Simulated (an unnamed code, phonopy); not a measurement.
# Quasi-harmonic thermodynamics of CaS (Oldhamite, Fm-3m), part 2 of 3

Wanted: α(T), C_P(T) and B(T) of CaS (Oldhamite) in the quasi-harmonic approximation.

What experiment has found for this phase:
- heat capacity C_P per formula unit 47.4 J/mol/K near room temperature (given in “High-Throughput Prediction of Finite-Temperature Properties using the Quasi-Harmonic Approximation”, 2016, arXiv:1603.06924)

unnamed code; DFT RPBE, scalar-relativistic, plane waves, PAW.

So far. Step 2 (Probe on a coarse mesh): The start is under 3.0 GPa at this level and looks like an insulator or semiconductor on this mesh. Step 4 (Relaxing to small residual forces and stress): The residual pressure is -0.0036 GPa, small enough for phonons. The relaxed cell has a = 5.787 Å (conventional setting).

The database entry behind the starting cell differs from later determinations by our own check (0.1 to 0.3 % short, probably kX units), so it need not match the best structure at ambient conditions.

## Step 6: The quasi-harmonic study, q-mesh 2×2×2

The study relaxes the crystal at several strains, solves the phonons on some of them and minimises the free energy at each temperature (static energy, vibrations, the electrons in a metal, and PV under a set pressure); the q-mesh sets how far the force constants reach.

The input, input.yaml:

```yaml
crystal:
  lattice:
    - [0.0, 2.8935591281, 2.8935591281]
    - [2.8935591281, 0.0, 2.8935591281]
    - [2.8935591281, 2.8935591281, 0.0]
  atoms:
    - { symbol: Ca, position: [0.0, 0.0, 0.0] }
    - { symbol: S, position: [0.5, 0.5, 0.5] }
kpoints:
  mp_grid: { grid: [8, 8, 8] }
hamiltonian:
  xc: rpbe
scf:
  occupations: { method: fixed }
output:
  eigenvalues: true
phonons:
  method: dfpt
  qmesh: [2, 2, 2]
  temperatures: { t_max: 800.0, t_step: 50 }
  thermal_expansion: {}
```

The run is started by

```sh
> dft run input.yaml --threads 2 --pin off --max-ram 5120MiB --backend cpu --events-out ev --progress --plain --runs-dir out
```

Numbers of over 12 decimals in the logs are rounded to 6 here.

The program printed:

```text
[...]
Crystal: 2 atoms, lattice volume = 48.454 Å³
Basis set: ecut = 487.2 eV, 1243 PW (Γ), exchange–correlation on 60×60×60 points (8 copies of the dense FFT grid, shifted against one another)
Bands: 12, of which v1, the nominal top of the filled ones, is band 8 counted from 1 (7 counted from 0)
Symmetry: 48 space group operations
[...]
k-points: 29 of 512
[...]
SCF iter   1: F=—  HF=-2730.997364 eV  |F-HF|=—  |Δ(HF+E_count)|=         —  Δρ=2.38e-3  dr2=2.91e-3  ethr=1.77e-3  ⟨swp⟩=4.4  Hψ=1963  notcnv=0  defer=19
[...]
SCF iter   8: F=-2730.997261 eV  HF=-2730.997261 eV  |F-HF|=1.59e-11  |Δ(HF+E_count)|=  3.23e-11  Δρ=1.50e-7  dr2=1.80e-11  ethr=1.00e-12  ⟨swp⟩=7.3  Hψ=2120  notcnv=0
SCF 1 converged in 8 iterations: F = -2730.997261 eV  dr2 = 1.80e-11
[...]
relax step   1: F+E_penalty+E_count = -2730.99726088 eV  Δ(F+E_penalty+E_count) = +0.000e0 eV  max|allowed force component| = 5.686e-30 eV/Å  Δτ_max = 0.0000 Å  (8 SCF iters, accepted)
SCF converged after 8 iterations
Free energy (F): -2730.997261 eV
[...]
Internal energy: -2730.997261 eV  (E = F + TS)
E sigma→0 (E₀):  -2730.997261 eV
Fermi energy:    5.591264 eV
[...]
--- Stress (GPa, compression-positive) ---
       -0.003216       0.000000       0.000000
        0.000000      -0.003216      -0.000000
       -0.000000       0.000000      -0.003216
  P = ⅓ Tr σ = -0.0032 GPa (-0.032 kbar)
--- Band table (eV; the first three rows and the last of 29) ---
  k-point 0: bands = [... 4 lower, -5.5572, 5.5913, 5.5913, 5.5913, 9.6494, 9.8565, 9.8565, 9.8565]
  k-point 1: bands = [... 4 lower, -5.4637, 4.9823, 5.3929, 5.3929, 9.8193, 10.0666, 10.0666, 10.4113]
  k-point 2: bands = [... 4 lower, -5.2272, 3.9003, 4.9950, 4.9950, 9.9493, 10.6007, 10.6007, 11.6623]
  k-point 28: bands = [... 4 lower, -4.8996, 3.9304, 3.9304, 4.1663, 10.4558, 10.4558, 11.5206, 11.8571]
── thermal expansion: 3 new cells, 3 in all ──
thermal expansion: relaxation of cell 2
thermal expansion: relaxation of cell 3
── thermal expansion: 2 new cells, 5 in all ──
thermal expansion: relaxation of cell 4
thermal expansion: lower-state search of cell 4
thermal expansion: phonons of cell 4
thermal expansion: relaxation of cell 5
thermal expansion: phonons of cell 5
── thermal expansion: 6 new cells, 11 in all ──
thermal expansion: relaxation of cell 6
thermal expansion: relaxation of cell 7
thermal expansion: relaxation of cell 8
thermal expansion: relaxation of cell 9
thermal expansion: relaxation of cell 10
thermal expansion: relaxation of cell 11
thermal expansion: phonons of cell 6
thermal expansion: phonons of cell 7
thermal expansion: phonons of cell 8
WARN: thermal expansion: narrow_supercell: the supercell is narrow for a crystal that has a band gap and may be polar, so the expansion can be far off: type phonons.supercell or phonons.qmesh [3, 3, 3] or more in a new run
--- Relaxed structure (1 steps of the walk, 1 accepted, 0 SCFs on fresh bases) ---
  F+E_penalty+E_count = -2730.99726088 eV   max|allowed force component| = 5.686e-30 eV/Å
  atoms:
    - { symbol: Ca, position: [0.0, 0.0, 0.0] }
    - { symbol: S, position: [0.5, 0.5, 0.5] }
--- Thermal expansion: 11 cells in 3 rounds, 0 GPa ---
  no lower state was reached at cell 4
  without vibrations: a 4.09203, b 4.09203, c 4.09203 Å, V 48.4507 Å³, B 51.59 GPa
  at 0 K: a 4.10158, b 4.10158, c 4.10158 Å, V 48.7908 Å³, B 50.59 GPa
  zero-point expansion: a +0.233, b +0.233, c +0.233, V +0.702 %
      T/K        a/Å        b/Å        c/Å       V/Å³ | expansion of a, b, c, V (1e-6/K)   | that of V in the mean from 25 °C | C_P, C_V (J/mol K of the cell) | B_T, B_S (GPa)
     0.00    4.10158    4.10158    4.10158    48.7908 |    0.00    0.00    0.00    0.00 |   34.05 |     0.000     0.000 |    50.59    50.59
   100.00    4.10316    4.10316    4.10316    48.8472 |   10.24   10.24   10.24   30.73 |   45.47 |    29.551    29.411 |    50.10    50.34
   200.00    4.10875    4.10875    4.10875    49.0472 |   15.79   15.79   15.79   47.37 |   50.44 |    43.846    43.198 |    48.85    49.58
   298.15    4.11555    4.11555    4.11555    49.2912 |   17.70   17.70   17.70   53.09 |       - |    47.926    46.741 |    47.50    48.70
   350.00    4.11940    4.11940    4.11940    49.4297 |   18.36   18.36   18.36   55.09 |   54.20 |    49.071    47.592 |    46.75    48.21
   450.00    4.12720    4.12720    4.12720    49.7111 |   19.44   19.44   19.44   58.33 |   56.09 |    50.578    48.503 |    45.27    47.21
   550.00    4.13545    4.13545    4.13545    50.0095 |   20.45   20.45   20.45   61.36 |   57.86 |    51.697    48.970 |    43.72    46.16
   650.00    4.14413    4.14413    4.14413    50.3251 |   21.51   21.51   21.51   64.52 |   59.61 |    52.693    49.240 |    42.11    45.06
   750.00    4.15328    4.15328    4.15328    50.6594 |   22.65   22.65   22.65   67.96 |   61.43 |    53.681    49.409 |    40.42    43.91
   800.00    4.15806    4.15806    4.15806    50.8342 |   23.28   23.28   23.28   69.84 |   62.38 |    54.194    49.471 |    39.54    43.32
  the static fit leaves 0.000 meV an atom of the energies and, of the stresses, 0.000 GPa of each cell's largest along a strain (root mean squares over the cells), whose Pulay part it has at -0.004 GPa
  vibrations' free energy: its fit leaves 0.0003 meV an atom at the most
  the electrons' free energy at temperature is not in it: every band gap is over 0.83 eV
  free energies summed between the sampled wave vectors
  estimated error of the fitted expansion in any direction: up to 0.042e-6/K, at 800 K (an estimate, not a bound: it was exceeded on models of known expansion)
  by sums over the sampled wave vectors an expansion of the volume parts by up to 0.97e-6/K
  by a static energy of one degree less an expansion of the volume parts by up to 0.09e-6/K
  the FFT grids of the static calculations differ: 30 × 30 × 30, 32 × 32 × 32
  band gaps on the cells' k-points are 2.526 to 2.724 eV
  narrow_supercell: the supercell is narrow for a crystal that has a band gap and may be polar, so the expansion can be far off: type phonons.supercell or phonons.qmesh [3, 3, 3] or more in a new run
```

It took 2.7 min on 2 threads of Arm Neoverse V2, shared host; peak memory 0.63 GiB; 5.3 min of CPU time.

This step gave:

```yaml
pressure: -0.003216 GPa
volume_expansion_coefficient_at_298_k: 53.09 1e-6/K
c_p_at_298_k: 23.96 J/mol-atom/K
entropy_at_298_k: 30.59 J/mol-atom/K
isothermal_bulk_modulus_at_298_k: 47.50 GPa
grueneisen_parameter_at_298_k: 1.601
volume_at_298_k: 24.65 Å³/atom
principal_linear_expansion_coefficients_at_298_k: 17.7, 17.7, 17.7 1e-6/K
```

Strained cells of the study; zero-point energy where phonons were solved; the pressures are stresses at a fixed cutoff and can carry an offset from the finite basis. Expansion cells, by row:

```tsv
cell	|a| (Å)	|b| (Å)	|c| (Å)	V (Å³/atom)	E - E_lowest (meV/atom)	pressure, compression positive (GPa)	gap (eV)	zero-point energy (meV/atom)
1	4.092	4.092	4.092	24.23	0	-0.007	2.586	-
2	4.125	4.125	4.125	24.81	2.203	-1.181	2.63	-
3	4.06	4.06	4.06	23.65	2.254	1.287	2.539	-
4	4.092	4.092	4.092	24.23	0	-0.014	2.587	34.03
5	4.113	4.113	4.113	24.6	0.887	-0.762	2.614	33.22
6	4.135	4.135	4.135	24.99	3.668	-1.505	2.642	32.36
7	4.156	4.156	4.156	25.38	8.132	-2.181	2.667	31.53
8	4.177	4.177	4.177	25.77	14.27	-2.814	2.69	30.71
9	4.052	4.052	4.052	23.52	3.518	1.626	2.526	-
10	4.072	4.072	4.072	23.87	0.859	0.781	2.557	-
11	4.211	4.211	4.211	26.39	27	-3.714	2.724	-
```

Quasi-harmonic; a, b, c are the run's own cell vectors. Expansion, by row:

```tsv
T (K)	a (Å)	b (Å)	c (Å)	alpha (deg)	beta (deg)	gamma (deg)	cell volume (Å³/cell)	alpha_a (1e-6/K)	alpha_b (1e-6/K)	alpha_c (1e-6/K)	alpha_V (1e-6/K)	C_P (J/mol-atom/K)	C_V (J/mol-atom/K)	S (J/mol-atom/K)	B_T (GPa)	B_S (GPa)	Grueneisen	extrapolation	fit error (1e-6/K)
0	4.102	4.102	4.102	60	60	60	48.79	0	0	0	0	0	0	0	50.59	50.59	-	0	0
50	4.102	4.102	4.102	60	60	60	48.8	3.1	3.1	3.1	9.29	4.924	4.921	1.643	50.53	50.56	1.402	0	0
100	4.103	4.103	4.103	60	60	60	48.85	10.24	10.24	10.24	30.73	14.78	14.71	8.372	50.1	50.34	1.54	0	0
150	4.106	4.106	4.106	60	60	60	48.94	13.92	13.92	13.92	41.75	19.6	19.41	15.4	49.5	49.99	1.569	0	0.01
200	4.109	4.109	4.109	60	60	60	49.05	15.79	15.79	15.79	47.37	21.92	21.6	21.4	48.85	49.58	1.582	0	0.01
250	4.112	4.112	4.112	60	60	60	49.17	16.92	16.92	16.92	50.77	23.2	22.74	26.44	48.17	49.14	1.593	0	0.01
298.1	4.116	4.116	4.116	60	60	60	49.29	17.7	17.7	17.7	53.09	23.96	23.37	30.59	47.5	48.7	1.601	0	0.01
300	4.116	4.116	4.116	60	60	60	49.3	17.72	17.72	17.72	53.17	23.99	23.39	30.74	47.47	48.68	1.602	0	0.01
350	4.119	4.119	4.119	60	60	60	49.43	18.36	18.36	18.36	55.09	24.54	23.8	34.48	46.75	48.21	1.611	0	0.01
400	4.123	4.123	4.123	60	60	60	49.57	18.92	18.92	18.92	56.77	24.95	24.07	37.79	46.02	47.71	1.62	0	0.01
450	4.127	4.127	4.127	60	60	60	49.71	19.44	19.44	19.44	58.33	25.29	24.25	40.75	45.27	47.21	1.63	0	0.02
500	4.131	4.131	4.131	60	60	60	49.86	19.95	19.95	19.95	59.85	25.58	24.39	43.43	44.51	46.69	1.64	0	0.02
550	4.135	4.135	4.135	60	60	60	50.01	20.45	20.45	20.45	61.36	25.85	24.48	45.88	43.72	46.16	1.65	0	0.03
600	4.14	4.14	4.14	60	60	60	50.17	20.97	20.97	20.97	62.91	26.1	24.56	48.14	42.92	45.62	1.661	0	0.03
650	4.144	4.144	4.144	60	60	60	50.33	21.51	21.51	21.51	64.52	26.35	24.62	50.24	42.11	45.06	1.672	0	0.04
700	4.149	4.149	4.149	60	60	60	50.49	22.06	22.06	22.06	66.19	26.59	24.67	52.2	41.27	44.49	1.684	0	0.03
750	4.153	4.153	4.153	60	60	60	50.66	22.65	22.65	22.65	67.96	26.84	24.7	54.04	40.42	43.91	1.696	0	0.02
800	4.158	4.158	4.158	60	60	60	50.83	23.28	23.28	23.28	69.84	27.1	24.73	55.78	39.54	43.32	1.709	0	0.04
```

Expansion coefficient against temperature; values in 1e-6/K:

```tsv
temperature (K)	volume	principal 1
0	0	0
50	9.29	3.1
100	30.7	10.2
150	41.8	13.9
200	47.4	15.8
250	50.8	16.9
298	53.1	17.7
300	53.2	17.7
350	55.1	18.4
400	56.8	18.9
450	58.3	19.4
500	59.9	19.9
550	61.4	20.4
600	62.9	21.0
650	64.5	21.5
700	66.2	22.1
750	68.0	22.6
800	69.8	23.3
```

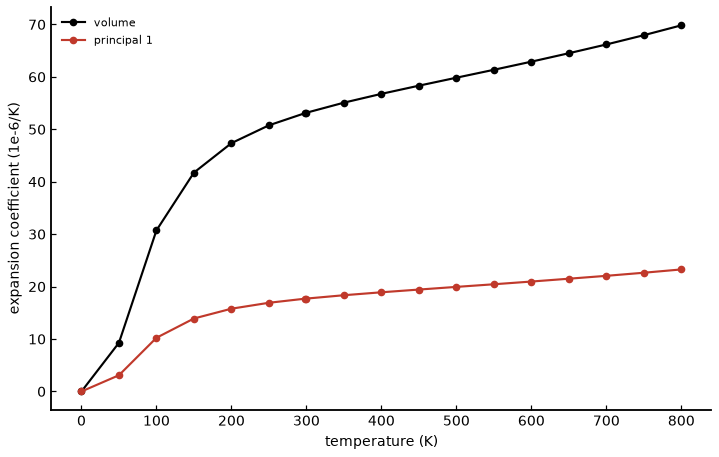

Expansion coefficient, plotted against temperature.

At 298 K the volume expansion is 53.1 × 10⁻⁶/K and B_T is 47.5 GPa. The log warns that this q-mesh is too narrow, so the figure can be far off. The program raised the cutoff to 487.2 eV by itself: with no cutoff typed, the study takes about 1.16 times the default for its relaxations and scales it with the volume for the phonons.

## Step 7: Quasi-harmonic fit by phonopy

This step: DFT RPBE, scalar-relativistic, plane waves, PAW (phonopy 4.10.0).

This step gave:

| Item | Value |
| --- | --- |
| volume expansion coefficient at 300 K | 53.09 1e-6/K |
| isothermal bulk modulus at 300 K | 47.47 GPa |
| C_P at 300 K | 24.06 J/mol-atom/K |
| Grüneisen parameter at 300 K | 1.599 |

Energy (each curve on its own zero) against volume; values in meV/atom:

```tsv
volume (Å³/atom)	static	F at 0 K	F at 300 K	F at 800 K
24.230	0	1.66	4.12	10.4
24.595	0.89	1.73	3.05	6.38
24.988	3.67	3.66	3.71	3.8
25.376	8.13	7.3	6.06	2.89
25.770	14.3	12.6	10.0	3.47
```

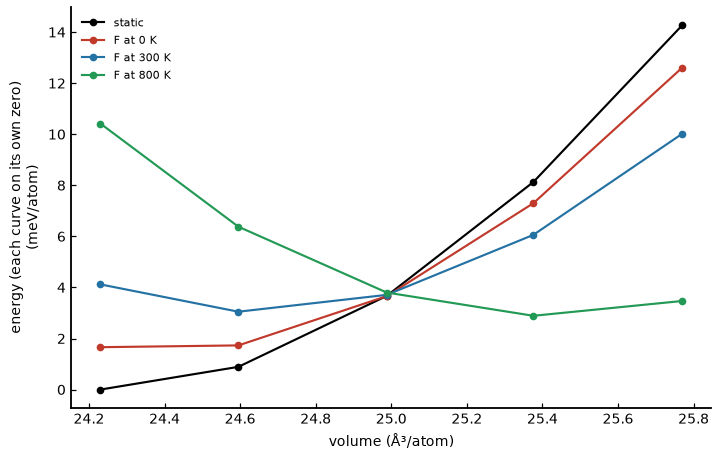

Energy (each curve on its own zero), plotted against volume.

Phonopy-qha, vinet fit of F(V) at each temperature. Qha vinet, by row:

```tsv
T (K)	fitted volume (Å³/atom)	alpha_V (1e-6/K)	B_T (GPa)	C_P (J/mol-atom/K)	Grueneisen
100	24.42	28.9	50.09	14.29	1.448
150	24.47	40.89	49.49	19.58	1.536
200	24.52	47.02	48.84	22	1.57
250	24.58	50.61	48.17	23.28	1.588
300	24.65	53.09	47.47	24.06	1.599
350	24.71	55.05	46.76	24.6	1.61
400	24.78	56.74	46.03	25	1.62
450	24.86	58.31	45.28	25.33	1.63
500	24.93	59.84	44.51	25.62	1.64
550	25	61.36	43.73	25.88	1.65
600	25.08	62.91	42.93	26.13	1.661
650	25.16	64.52	42.12	26.37	1.672
700	25.24	66.19	41.29	26.61	1.684
750	25.33	67.96	40.43	26.86	1.697
```

Table of volume expansion coefficient by temperature; values in 1e-6/K:

```tsv
temperature (K)	phonopy-qha, Vinet	unnamed code's own study
100	28.9	30.7
150	40.9	41.8
200	47.0	47.4
250	50.6	50.8
300	53.1	53.2
350	55.0	55.1
400	56.7	56.8
450	58.3	58.3
500	59.8	59.9
550	61.4	61.4
600	62.9	62.9
650	64.5	64.5
700	66.2	66.2
750	68.0	68.0
```

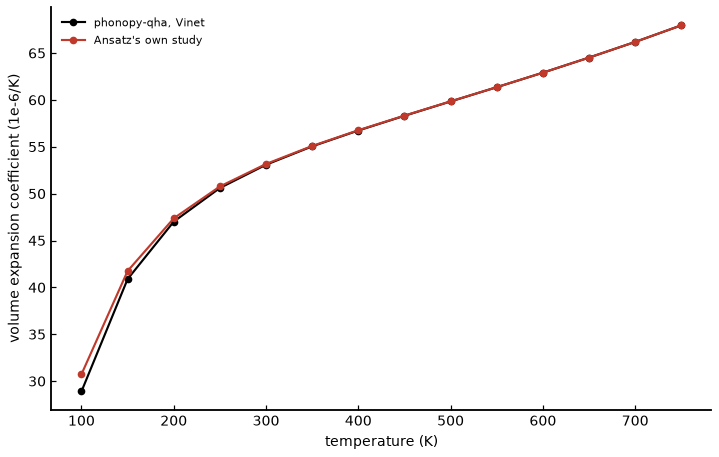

Volume expansion coefficient, plotted against temperature.

The fit gives a volume expansion of 53.1 × 10⁻⁶/K at 300 K, against 53.1 at 298 K from the study itself, whose static fit uses more cells.

[end of part 2 of 3]

[Logs are printed without paths, hosts, clocks, repeated set-up lines and the standing remarks that a program may print on its own settings, such as how far it seeks lower states.]

[Hosts, paths, dates, database ids (printed as entryN), source tags and the programs' standing remarks are cut or masked in the printed files.]

[A step with changed settings may run another functional than the one named; its input shows which.]
